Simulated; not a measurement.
**Run report: Be2Te2, single-point calculation**

The run: single-point calculation of Be2Te2. Method and program: RKS PBE0/def2-SVP.

Some settings of this run were made unusual or wrong on purpose. The geometry comes from this level: PBE0-D4/def2-TZVP. Figures and captions count atoms from 1; the log counts them from 0 in places.

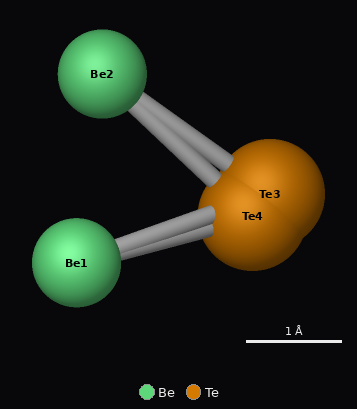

**Figure 1.** The structure as given in the input (ball-and-stick view, seen at a tilt; atoms are numbered from 1 in the order of the input). Sticks mark near contacts. Bond lengths as drawn: Be–Te 2.26 to 2.50 Å and Te–Te 0.30 Å.

### The input
```yaml
crystal:
  periodic: [false, false, false]
  atoms:
    - {symbol: Be, position_ang: [0.523987, -0.104917, -0.896456]}
    - {symbol: Be, position_ang: [-0.523979, 0.104902, 0.896461]}
    - {symbol: Te, position_ang: [1.564525, 0.973052, 1.100585]}
    - {symbol: Te, position_ang: [1.564525, 0.973052, 0.800585]}
basis:
  gaussian: {orbitals: def2-SVP, final_grid: {core_spheres: 5, valence_spheres: 4, degree: 11}, point_charges: [{charge: 1.00, position_ang: [4.154, -0.695, 0.224]}]}
hamiltonian: {xc: {name: PBE0}}
scf: {omitted_lower_state_checks: [starts]}
output: {forces: true}
```

Run on 4 threads of Arm Neoverse V1, 23 GiB of memory available, shared host.

Launch command:
```bash
dft run in.yaml --threads 4 --pin off --events-out ev --progress --plain --max-ram 3916MiB
```

### Output
```
Functional definition: PBE0
  name "PBE0"
  cite "Adamo & Barone, J. Chem. Phys. 110, 6158 (1999) doi:10.1063/1.478522"
  cite "Perdew, Burke & Ernzerhof, Phys. Rev. Lett. 77, 3865 (1996) doi:10.1103/PhysRevLett.77.3865"
  parent pbe
  parameter a = 0.25
  parameter kappa = 0.804
  parameter beta = 0.06672455060314922
  exchange = (1 - a)*pbe_x(kappa = kappa, mu = beta*pi^2/3) + a*exact_x
  correlation = pbe_c(beta = beta)
these checks for a lower state are left out or cut short: starts
926 factors; integrals over basis functions are off by at most 1.2e-4 eV
mean field evaluation 1: about -1422.8318 eV, gradient 2.7e2 eV
mean field evaluation 2: about -1454.8178 eV, gradient 1.1e2 eV
mean field evaluation 4: about -1473.2178 eV, gradient 2.2e1 eV
mean field evaluation 8: about -1480.9612 eV, gradient 7.9e0 eV
mean field evaluation 16: about -1481.0071 eV, gradient 4.4e-3 eV
a density is far from that of the atoms, so the factors are made again for it
1137 factors; integrals over basis functions are off by at most 1.9e-5 eV
mean field -1481.00533992 eV, -54.4259423806 hartree, gradient 8.2e-5 eV, S^2 0.000000; 0 other end points of the search recorded, 0 dependent functions left out
the calculation of the forces begins
reference -1481.00536378 eV, -54.4259432575 hartree; 28, 28 occupied and 42, 42 virtual orbitals, 1137 factors
Total energy: -1481.00536378 eV, -54.4259432575 hartree
Atom 0 at     0.523987    -0.104917    -0.896456 Å, force    -1.273649    -8.117086     2.755790 eV/Å
Atom 1 at    -0.523979     0.104902     0.896461 Å, force     2.209716     3.710372     4.185156 eV/Å
Atom 2 at     1.564525     0.973052     1.100585 Å, force   -50.500906   -67.528340 83683.175232 eV/Å
Atom 3 at     1.564525     0.973052     0.800585 Å, force    51.441553    71.205934 -83690.082703 eV/Å
Dipole moment:    -1.200613     0.795883     0.832675 e Å
Checks for a lower state left out: starts
```

### What the run reported

```tsv
quantity	value
outcome	converged
total energy	−1481.0054 eV
SCF solution under orbital rotations	stable
largest force (length of the vector)	83690.129 eV/Å
dipole moment	7.99 D
wall time	1.8 s (CPU time 6.3 s)
peak memory	0.33 GiB
```

A setting was made wrong on purpose: two atoms are placed far too close. The program still converged, but the numbers can't be taken as results for the intended system.
